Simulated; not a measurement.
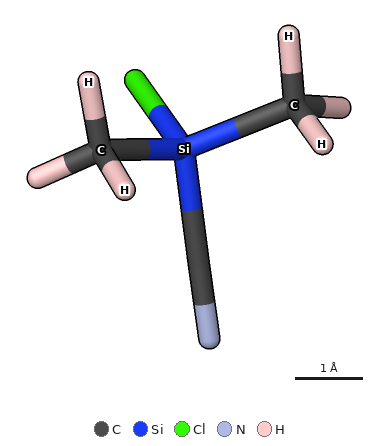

*The structure as given in the input (stick view, seen at a tilt).*

Bond lengths as drawn: Cl–Si 2.05 Å, C–H 1.09 Å, C–N 1.15 Å and C–Si 1.85 to 1.86 Å.

Molecular dynamics of C₃H₆ClNSi

- system: C₃H₆ClNSi, SMILES C[Si](C)(Cl)C#N
- method: RKS r2SCAN-d3bj/6-31G*

The geometry comes from this level: PBE0-D4/def2-TZVP. Figures and captions count atoms from 1; the log counts them from 0 in places.

Input:
```yaml
crystal:
  periodic: [false, false, false]
  atoms:
    - {symbol: C, position_ang: [-1.208101, -0.578539, 0.995958]}
    - {symbol: Si, position_ang: [-0.186952, 0.005392, -0.431074]}
    - {symbol: C, position_ang: [1.630242, -0.293767, -0.262395]}
    - {symbol: Cl, position_ang: [-0.875308, -0.832255, -2.173281]}
    - {symbol: C, position_ang: [-0.449648, 1.835561, -0.609419]}
    - {symbol: N, position_ang: [-0.597001, 2.975580, -0.683465]}
    - {symbol: H, position_ang: [-1.101554, -1.658700, 1.120288]}
    - {symbol: H, position_ang: [-2.263448, -0.351274, 0.835559]}
    - {symbol: H, position_ang: [-0.884774, -0.088543, 1.918044]}
    - {symbol: H, position_ang: [2.168478, 0.093373, -1.129321]}
    - {symbol: H, position_ang: [1.831214, -1.364447, -0.179879]}
    - {symbol: H, position_ang: [2.013755, 0.202316, 0.632984]}
basis:
  gaussian: {orbitals: "6-31G*"}
hamiltonian: {xc: {name: r2SCAN}, dispersion: d3bj}
md: {timestep: 2 fs, n_steps: 20, ensemble: nve, temperature: 700, initial_velocities: maxwell_boltzmann, seed: 959}
```

Run as:
```bash
dft run in.yaml --threads 4 --pin off --events-out ev --progress --plain --max-ram 10444MiB
```

Output:
```
Warning: the engine holds no damping parameters fitted to this dispersion correction and functional, so the run takes those fitted to r2scan beside the three-body term, which d3bj leaves out (hamiltonian.dispersion, under Limitations)
Functional definition: r2SCAN
  name "r2SCAN"
  cite "Furness, Kaplan, Ning, Perdew & Sun, J. Phys. Chem. Lett. 11, 8208 (2020) doi:10.1021/acs.jpclett.0c02405"
  cite "Furness, Kaplan, Ning, Perdew & Sun, J. Phys. Chem. Lett. 11, 9248 (2020) doi:10.1021/acs.jpclett.0c03077"
  parent r2scan
  parameter k0 = 0.174
  parameter k1 = 0.065
  parameter a1 = 4.9479
  exchange = r2scan_x(k0 = k0, k1 = k1, a1 = a1)
  correlation = r2scan_c
1366 factors; their error is unknown
mean field evaluation 1: about -25085.2463 eV, gradient 6.8e1 eV
mean field evaluation 2: about -25073.1892 eV, gradient 9.5e1 eV
mean field evaluation 4: about -25095.7624 eV, gradient 4.1e0 eV
mean field evaluation 8: about -25095.8101 eV, gradient 1.7e-1 eV
mean field evaluation 16: about -25095.7226 eV, gradient 1.8e-4 eV
mean field -25095.72261290 eV, -922.2507955323 hartree, gradient 2.6e-5 eV, S^2 0.000000; 0 other end points of the search recorded, 0 dependent functions left out
the calculation of the forces begins
reference -25095.72262109 eV, -922.2507958333 hartree; 31, 31 occupied and 79, 79 virtual orbitals, 1366 factors
md step     0: t =     0.00 fs  T =   700.0 K  F+E_penalty+E_count = -25095.81883712 eV  E_kin = 0.904820 eV  conserved = -25094.91401712 eV  (28 SCF iters)
these checks for a lower state are left out or cut short: starts, cluster_reference, orbital_swaps, neighbouring_geometries, increment
1366 factors; their error is unknown
mean field -25095.41130960 eV, -922.2393553470 hartree, gradient 2.0e-5 eV, S^2 0.000000; 0 other end points of the search recorded, 0 dependent functions left out
[... from here on the field's lines of each further geometry are left out, up to the last ...]
md step     1: t =     2.00 fs  T =   540.0 K  F+E_penalty+E_count = -25095.50791606 eV  E_kin = 0.698015 eV  conserved = -25094.80990124 eV  (30 SCF iters, 3 dispersion substeps)
md step     2: t =     4.00 fs  T =   580.9 K  F+E_penalty+E_count = -25095.65431866 eV  E_kin = 0.750886 eV  conserved = -25094.90343257 eV  (31 SCF iters, 3 dispersion substeps)
md step     3: t =     6.00 fs  T =   454.5 K  F+E_penalty+E_count = -25095.44562094 eV  E_kin = 0.587541 eV  conserved = -25094.85808043 eV  (31 SCF iters, 3 dispersion substeps)
md step     4: t =     8.00 fs  T =   368.0 K  F+E_penalty+E_count = -25095.31041145 eV  E_kin = 0.475694 eV  conserved = -25094.83471709 eV  (32 SCF iters, 3 dispersion substeps)
md step     5: t =    10.00 fs  T =   475.0 K  F+E_penalty+E_count = -25095.52057690 eV  E_kin = 0.614049 eV  conserved = -25094.90652827 eV  (32 SCF iters, 3 dispersion substeps)
md step     6: t =    12.00 fs  T =   375.8 K  F+E_penalty+E_count = -25095.30376468 eV  E_kin = 0.485764 eV  conserved = -25094.81800041 eV  (32 SCF iters, 3 dispersion substeps)
md step     7: t =    14.00 fs  T =   448.5 K  F+E_penalty+E_count = -25095.48403196 eV  E_kin = 0.579721 eV  conserved = -25094.90431086 eV  (31 SCF iters, 3 dispersion substeps)
md step     8: t =    16.00 fs  T =   359.6 K  F+E_penalty+E_count = -25095.32401377 eV  E_kin = 0.464808 eV  conserved = -25094.85920596 eV  (31 SCF iters, 3 dispersion substeps)
md step     9: t =    18.00 fs  T =   305.6 K  F+E_penalty+E_count = -25095.23690124 eV  E_kin = 0.395032 eV  conserved = -25094.84186957 eV  (32 SCF iters, 3 dispersion substeps)
md step    10: t =    20.00 fs  T =   413.4 K  F+E_penalty+E_count = -25095.44227867 eV  E_kin = 0.534386 eV  conserved = -25094.90789286 eV  (31 SCF iters, 3 dispersion substeps)
md step    11: t =    22.00 fs  T =   283.4 K  F+E_penalty+E_count = -25095.18987046 eV  E_kin = 0.366323 eV  conserved = -25094.82354778 eV  (32 SCF iters, 3 dispersion substeps)
md step    12: t =    24.00 fs  T =   357.4 K  F+E_penalty+E_count = -25095.36383018 eV  E_kin = 0.461993 eV  conserved = -25094.90183686 eV  (32 SCF iters, 3 dispersion substeps)
md step    13: t =    26.00 fs  T =   315.2 K  F+E_penalty+E_count = -25095.28439390 eV  E_kin = 0.407471 eV  conserved = -25094.87692329 eV  (32 SCF iters, 3 dispersion substeps)
md step    14: t =    28.00 fs  T =   198.3 K  F+E_penalty+E_count = -25095.09737301 eV  E_kin = 0.256282 eV  conserved = -25094.84109081 eV  (32 SCF iters, 3 dispersion substeps)
md step    15: t =    30.00 fs  T =   275.2 K  F+E_penalty+E_count = -25095.25727066 eV  E_kin = 0.355772 eV  conserved = -25094.90149817 eV  (32 SCF iters, 3 dispersion substeps)
md step    16: t =    32.00 fs  T =   192.0 K  F+E_penalty+E_count = -25095.08189315 eV  E_kin = 0.248118 eV  conserved = -25094.83377531 eV  (32 SCF iters, 3 dispersion substeps)
md step    17: t =    34.00 fs  T =   304.7 K  F+E_penalty+E_count = -25095.29560829 eV  E_kin = 0.393834 eV  conserved = -25094.90177434 eV  (32 SCF iters, 3 dispersion substeps)
md step    18: t =    36.00 fs  T =   334.8 K  F+E_penalty+E_count = -25095.31203137 eV  E_kin = 0.432776 eV  conserved = -25094.87925518 eV  (31 SCF iters, 3 dispersion substeps)
md step    19: t =    38.00 fs  T =   304.1 K  F+E_penalty+E_count = -25095.24420110 eV  E_kin = 0.393109 eV  conserved = -25094.85109229 eV  (32 SCF iters, 3 dispersion substeps)
the calculation of the forces begins
reference -25095.37515219 eV, -922.2380265869 hartree; 31, 31 occupied and 79, 79 virtual orbitals, 1366 factors
1366 factors; their error is unknown
mean field evaluation 192: about -25095.4655 eV, gradient 4.2e-2 eV
mean field -25095.37514394 eV, -922.2380262835 hartree, gradient 2.3e-5 eV, S^2 0.000000; 1 other end points of the search recorded, 0 dependent functions left out
the calculation of the forces begins
reference -25095.37515219 eV, -922.2380265869 hartree; 31, 31 occupied and 79, 79 virtual orbitals, 1366 factors
md step    20: t =    40.00 fs  T =   435.1 K  F+E_penalty+E_count = -25095.47003677 eV  E_kin = 0.562418 eV  conserved = -25094.90761852 eV  (31 SCF iters, 3 dispersion substeps)
```

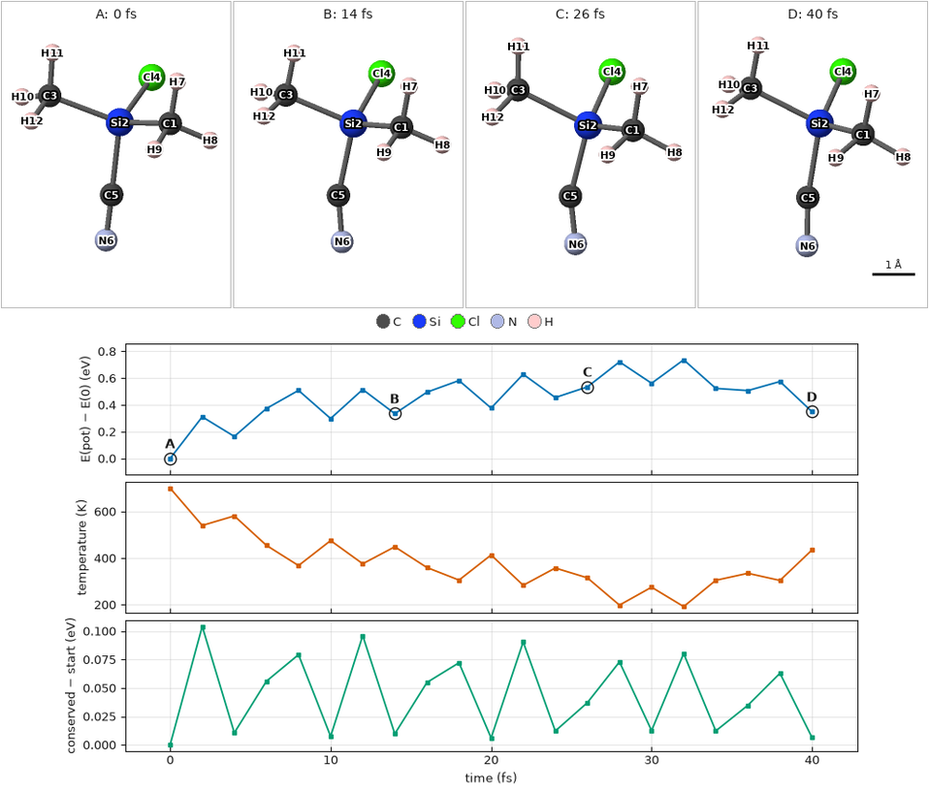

*Frames of the molecular dynamics (ball-and-stick, seen at a tilt) above the curves, on which the letters mark them.*

The trajectory kept here has 21 frames over 40 fs. The temperature starts at 700 K, ranges from 192 to 700 K and averages 310 K over the second half. The potential energy ends 0.349 eV above its first value. The conserved quantity stays within 0.1 eV. After an unweighted best fit of the last frame on the first, the root-mean-square displacement is 0.22 Å, and Cl4 has moved furthest (0.51 Å).

```
Total energy: -25095.47004503 eV, -922.2415138342 hartree
Atom 0 at    -1.172454    -0.336198     1.145915 Å, force     0.191736    -0.900243     0.989186 eV/Å
Atom 1 at    -0.286321     0.018760    -0.450236 Å, force     1.205288     0.458621    -0.056516 eV/Å
Atom 2 at     1.550023    -0.478875    -0.395625 Å, force     0.146440    -0.097245     0.367373 eV/Å
Atom 3 at    -0.744815    -0.912984    -2.260636 Å, force    -0.652079     0.244293     0.350828 eV/Å
Atom 4 at    -0.451438     1.898484    -0.581150 Å, force    -0.408042     0.455499    -0.041195 eV/Å
Atom 5 at    -0.697403     3.045499    -0.477875 Å, force     0.362338    -1.058201    -0.176821 eV/Å
Atom 6 at    -1.099829    -1.424550     1.394485 Å, force    -0.029835     0.563150    -0.186181 eV/Å
Atom 7 at    -2.213798    -0.042377     1.327464 Å, force     0.076368     0.119042    -0.488086 eV/Å
Atom 8 at    -0.569175     0.186414     1.935060 Å, force    -0.262789    -0.243876    -0.580555 eV/Å
Atom 9 at     1.962634    -0.214485    -1.394998 Å, force    -0.004517    -0.202978     0.588322 eV/Å
Atom 10 at     1.631486    -1.589805    -0.256589 Å, force    -0.128357     0.742855    -0.255097 eV/Å
Atom 11 at     2.179327    -0.019126     0.405286 Å, force    -0.496549    -0.080916    -0.511258 eV/Å
Dipole moment:     0.196562    -0.646830     0.476540 e Å
```

Trajectory as extended XYZ (Å, eV, eV/Å), 8 of the 21 frames kept, from step=0 to step=20:
```
12
Properties=species:S:1:pos:R:3:forces:R:3 step=0 time_fs=0.0 energy=-25095.81884 temperature=700.0
C    -1.2081   -0.5785    0.9960   -0.0070  -0.0286   0.0042
Si   -0.1870    0.0054   -0.4311   -0.0010   0.2910   0.0635
C     1.6302   -0.2938   -0.2624    0.0125  -0.0265  -0.0044
Cl   -0.8753   -0.8323   -2.1733   -0.1101  -0.1708  -0.2869
C    -0.4496    1.8356   -0.6094    0.2460  -1.8816   0.1290
N    -0.5970    2.9756   -0.6835   -0.2491   1.9384  -0.1229
H    -1.1016   -1.6587    1.1203   -0.0136  -0.1397   0.0511
H    -2.2634   -0.3513    0.8356   -0.1428   0.0140   0.0127
H    -0.8848   -0.0885    1.9180    0.0195   0.0457   0.1297
H     2.1685    0.0934   -1.1293    0.1010   0.0384  -0.0953
H     1.8312   -1.3644   -0.1799    0.0697  -0.1313   0.0142
H     2.0138    0.2023    0.6330    0.0748   0.0511   0.1051
12
Properties=species:S:1:pos:R:3:forces:R:3 step=3 time_fs=6.0 energy=-25095.44562 temperature=454.5
C    -1.2135   -0.5451    1.0822   -0.3445  -1.5779  -2.3733
Si   -0.1945    0.0105   -0.4230   -1.4770   0.5749  -0.0254
C     1.5559   -0.2878   -0.2987    2.3502  -0.6963   0.1666
Cl   -0.8490   -0.8545   -2.2057   -0.0775   0.0817   0.3370
C    -0.3763    1.8399   -0.6099   -0.8750   1.4105  -0.0707
N    -0.6346    2.9890   -0.6480    0.4398  -1.1237   0.0189
H    -1.0386   -1.6974    1.0938   -0.5881   1.8425   0.4226
H    -2.2953   -0.2895    0.8440    1.1452  -0.4430   0.7221
H    -0.8123   -0.0472    1.9473   -0.0715   0.1197   0.7028
H     2.1321    0.0085   -1.2145   -0.4844  -0.0468   0.7088
H     1.6315   -1.3989   -0.2487    0.4154   0.4555   0.2615
H     2.0313    0.1905    0.6108   -0.4325  -0.5969  -0.8710
12
Properties=species:S:1:pos:R:3:forces:R:3 step=6 time_fs=12.0 energy=-25095.30377 temperature=375.8
C    -1.2083   -0.5226    1.1205    2.1234   3.0169  -0.0203
Si   -0.2185    0.0228   -0.4152   -1.2644   0.5439  -0.2044
C     1.5281   -0.3064   -0.3338   -0.0172  -1.5276  -0.0339
Cl   -0.8235   -0.8760   -2.2351   -0.1355   0.3364   0.7629
C    -0.3256    1.8678   -0.6110   -1.0689   0.1441   0.0481
N    -0.6632    2.9880   -0.6131    0.3677  -0.0645  -0.0620
H    -1.1005   -1.5358    1.2112    0.2936  -3.0419   0.3823
H    -2.2240   -0.2971    1.0200   -1.8593   0.4875  -0.1079
H    -0.8040   -0.0288    2.0627   -0.3813  -0.4277  -1.1316
H     2.0355   -0.0411   -1.2233    0.6496   0.4268  -1.0915
H     1.5722   -1.3817   -0.2392    0.4558  -0.7342   0.0327
H     2.0052    0.1005    0.5055    0.8366   0.8404   1.4257
12
Properties=species:S:1:pos:R:3:forces:R:3 step=9 time_fs=18.0 energy=-25095.23690 temperature=305.6
C    -1.1841   -0.4790    1.1419   -2.4589  -2.3447  -0.0514
Si   -0.2572    0.0408   -0.4103    0.2506  -0.2923  -0.5731
C     1.5283   -0.3581   -0.3623    1.6423  -0.2952   0.7754
Cl   -0.7995   -0.8942   -2.2570   -0.2819   0.5567   1.0080
C    -0.3027    1.8958   -0.6113   -0.7262  -1.4909   0.1151
N    -0.6849    2.9889   -0.5792   -0.0299   1.3384  -0.0655
H    -1.1482   -1.6336    1.3784    0.2082   1.9566  -0.8545
H    -2.3112   -0.2564    1.1987    1.4384  -0.1277  -0.5712
H    -0.8208   -0.0336    2.0397    0.8498   0.7600   0.6932
H     2.0110   -0.0288   -1.3302   -0.3165  -0.3804   1.0300
H     1.6577   -1.4636   -0.2270    0.0417   0.6982  -0.3240
H     2.0672    0.1169    0.5300   -0.6177  -0.3787  -1.1819
12
Properties=species:S:1:pos:R:3:forces:R:3 step=11 time_fs=22.0 energy=-25095.18987 temperature=283.4
C    -1.1933   -0.4728    1.1580    1.7011   3.1428   0.4034
Si   -0.2826    0.0517   -0.4106    1.3078  -1.2533  -0.5291
C     1.5484   -0.3990   -0.3708   -1.3980  -0.2284   0.1415
Cl   -0.7849   -0.9035   -2.2664   -0.3899   0.6178   0.9911
C    -0.2989    1.8899   -0.6096   -1.8565   2.1161   0.2324
N    -0.6999    3.0087   -0.5576    1.1411  -2.0012  -0.2077
H    -1.1399   -1.4717    1.3687    0.4960  -3.0911   0.2500
H    -2.2067   -0.2303    1.2278   -1.9663   0.6856  -0.2456
H    -0.7223    0.0534    2.0585   -0.2533  -0.4344  -1.2046
H     1.9703   -0.0626   -1.2875    0.5150   0.2889  -1.0321
H     1.7363   -1.4573   -0.2685   -0.0461  -0.5579   0.0018
H     2.0446    0.1041    0.4142    0.7490   0.7152   1.1989
12
Properties=species:S:1:pos:R:3:forces:R:3 step=14 time_fs=28.0 energy=-25095.09737 temperature=198.3
C    -1.1922   -0.4287    1.1872   -1.3277  -1.6613  -1.6509
Si   -0.3065    0.0550   -0.4169    1.9067  -1.3534  -0.7023
C     1.5597   -0.4548   -0.3790    0.6420   1.3799  -0.0401
Cl   -0.7663   -0.9123   -2.2723   -0.5150   0.6330   0.8942
C    -0.3325    1.9172   -0.6019   -0.2882  -2.1684   0.0327
N    -0.7030    3.0082   -0.5290   -0.2226   1.8029  -0.0028
H    -1.0464   -1.5857    1.3416   -0.4755   2.2029  -0.1623
H    -2.2895   -0.0996    1.2075    1.4856  -0.6349   0.2035
H    -0.6019    0.1195    1.8884    0.3035   0.3950   1.0659
H     1.9831   -0.0839   -1.3654   -0.4223  -0.3842   0.9055
H     1.8284   -1.5417   -0.3224   -0.4981   0.8245   0.2207
H     2.1165    0.1632    0.4111   -0.5885  -1.0361  -0.7640
12
Properties=species:S:1:pos:R:3:forces:R:3 step=17 time_fs=34.0 energy=-25095.29561 temperature=304.7
C    -1.1940   -0.3908    1.1823    1.5063   1.3715  -1.1813
Si   -0.3074    0.0420   -0.4312    1.8119  -0.9035  -0.3714
C     1.5680   -0.4780   -0.3883   -1.6727   0.8507   0.0031
Cl   -0.7527   -0.9150   -2.2696   -0.5807   0.4896   0.6446
C    -0.3819    1.9050   -0.5925   -0.8479   0.6183   0.0920
N    -0.7051    3.0340   -0.5015    0.5480  -0.9685  -0.1818
H    -1.0417   -1.4332    1.3170   -0.1359  -1.1699   0.4740
H    -2.2112   -0.0658    1.2486   -0.7299   0.1091   0.2189
H    -0.5247    0.1819    1.8652   -0.5934  -0.3462   0.0671
H     1.9405   -0.1612   -1.3419    0.4056   0.2639  -0.8036
H     1.7864   -1.5235   -0.3030   -0.2620  -0.8936   0.1347
H     2.1269    0.0428    0.3537    0.5507   0.5786   0.9037
12
Properties=species:S:1:pos:R:3:forces:R:3 step=20 time_fs=40.0 energy=-25095.47004 temperature=435.1
C    -1.1725   -0.3362    1.1459    0.1917  -0.9002   0.9892
Si   -0.2863    0.0188   -0.4502    1.2053   0.4586  -0.0565
C     1.5500   -0.4789   -0.3956    0.1464  -0.0972   0.3674
Cl   -0.7448   -0.9130   -2.2606   -0.6521   0.2443   0.3508
C    -0.4514    1.8985   -0.5812   -0.4080   0.4555  -0.0412
N    -0.6974    3.0455   -0.4779    0.3623  -1.0582  -0.1768
H    -1.0998   -1.4245    1.3945   -0.0298   0.5632  -0.1862
H    -2.2138   -0.0424    1.3275    0.0764   0.1190  -0.4881
H    -0.5692    0.1864    1.9351   -0.2628  -0.2439  -0.5806
H     1.9626   -0.2145   -1.3950   -0.0045  -0.2030   0.5883
H     1.6315   -1.5898   -0.2566   -0.1284   0.7429  -0.2551
H     2.1793   -0.0191    0.4053   -0.4965  -0.0809  -0.5113
```

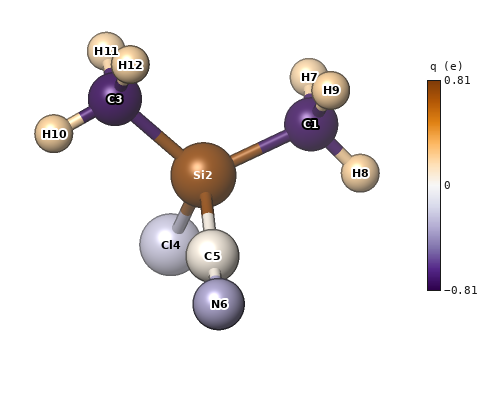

*Mulliken charges, as the colour of each atom (ball-and-stick view, seen at a tilt; atoms are numbered from 1 in the order of the input).*

By element: C −0.77 to +0.05, Si +0.76, Cl −0.26, N −0.33 and H +0.21 to +0.24 e.

Summary:

| quantity | value |
| --- | --- |
| outcome | finished |
| mean temperature over the second half | 310 K |
| trajectory | 20 steps, 40 fs |
| ensemble | nve |
| temperature in the input | 700 K |
| time step | 2 fs |
| potential energy (last step) | −25095.4700 eV |
| mean-field energy (last step) | −25095.3752 eV |
| dispersion energy (last step) | −0.0949 eV |
| SCF solution under orbital rotations (last step) | stable |
| largest force (length of the vector) (last step) | 1.351 eV/Å |
| dipole moment (last step) | 3.97 D |
| hardware | 4 threads of Arm Neoverse V2, 23 GiB of memory available, shared host |
| wall time | 54 s (CPU time 3.5 min) |
| peak memory | 0.66 GiB |

The program warns: the dispersion correction has no parameters fitted for this combination and takes those fitted for r2SCAN with other terms. So short a trajectory is not equilibrated.
